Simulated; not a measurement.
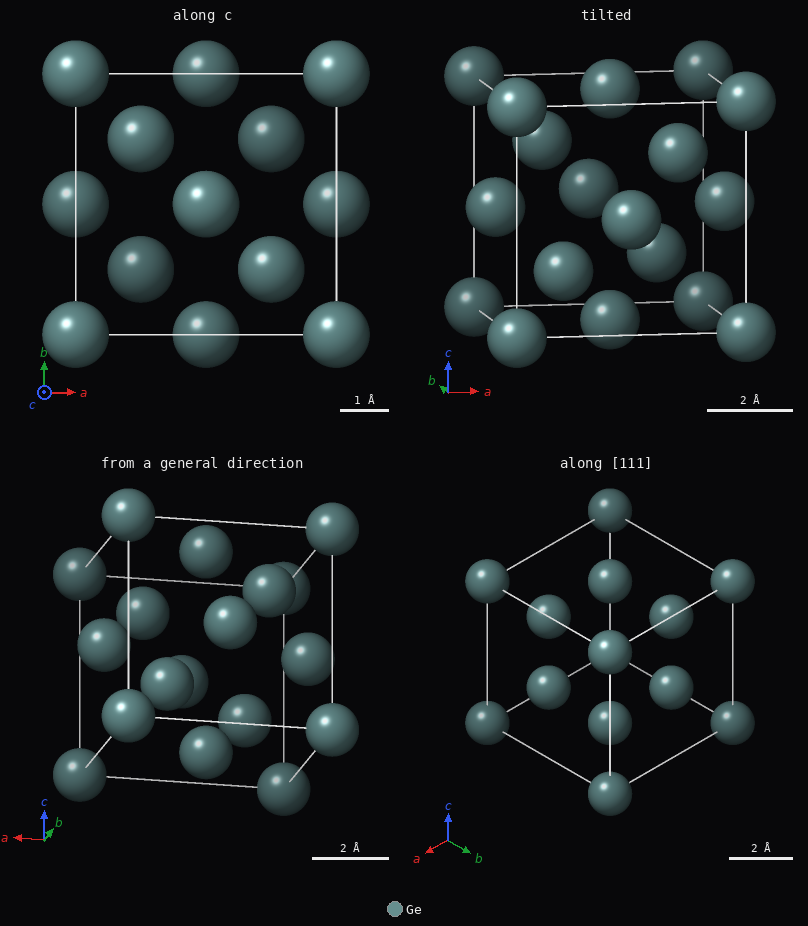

View along the c axis, slightly off an axis, from a general direction and along [111], drawn as a spheres-only model. The edges of the conventional unit cell are marked.

Cell dimensions are a = 5.542 Å, b = 5.542 Å, c = 5.542 Å, α = 90.00°, β = 90.00°, γ = 90.00°.

### What is the number of atoms per cell?

8 (germanium), counting shared atoms by their share.

### Give the crystal system and centring.

Face-centred cubic.

### Identify the space group.

Fd-3m (No. 227), with Ge on 8a.

Starting structure: a structure as deposited in the Crystallography Open Database. The cell was then strained or its atoms displaced on purpose. The atoms were relaxed in a fixed cell with DFT, PBE, plane-wave PAW, scalar-relativistic, frozen cores.

At this level of theory the cell isn't at rest (compressed, at 9 GPa), so its distances can differ from those at equilibrium, the more so the softer the solid.

The run behind this (2 atoms in its input) took 17 s of wall time on one thread of Intel Xeon at 2.5 GHz (Skylake/Cascade Lake), with a peak memory of 0.4 GiB. The host was shared, and the program was a development build.
